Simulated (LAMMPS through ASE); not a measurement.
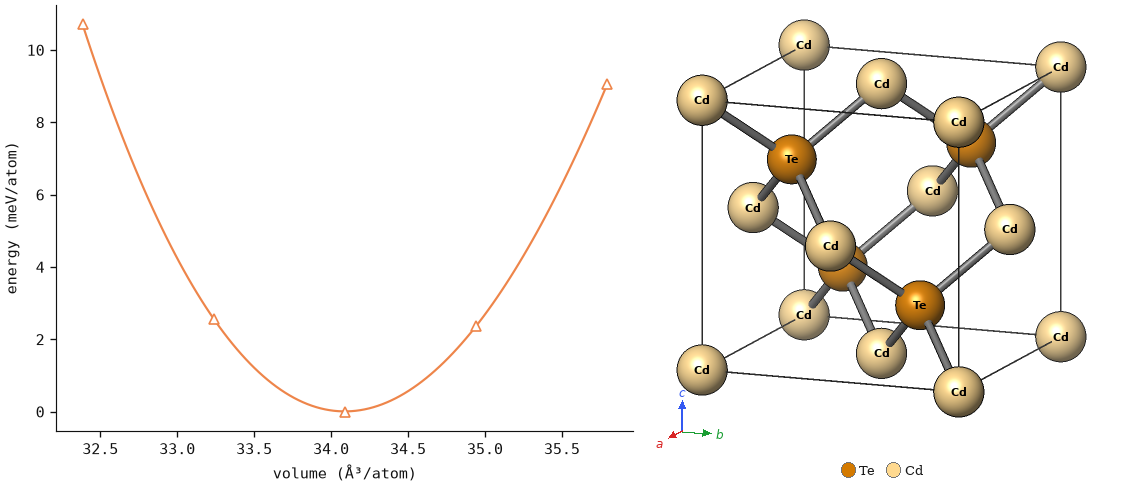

The figure shows the energy against volume for CdTe, space group F-43m (No. 216). The conventional cell is drawn beside the plot.

Cell as given: a = 4.533 Å, b = 4.533 Å, c = 4.533 Å, α = 60.00°, β = 60.00°, γ = 60.00°; 2 atoms.

Method: interatomic potential or force field; energies at scaled volumes of the given cell, shape and fractions fixed unless a setting frees them, counted from the fit's minimum, third-order Birch-Murnaghan fit (LAMMPS through ASE ASE 3.29.0, LAMMPS 22 Jul 2025 update 4).

method analytic-bond-order; potentials CdTeSe.bop.table.

Question: Give the fitted equation-of-state parameters.

Answer: A third-order Birch–Murnaghan fit gives V0 = 34.09 Å³/atom, B0 = 36.9 GPa and B′ = 4.1.

The LAMMPS through ASE run behind this took 1.1 s of wall time on one thread of Arm Neoverse V1. The host was shared with other jobs.
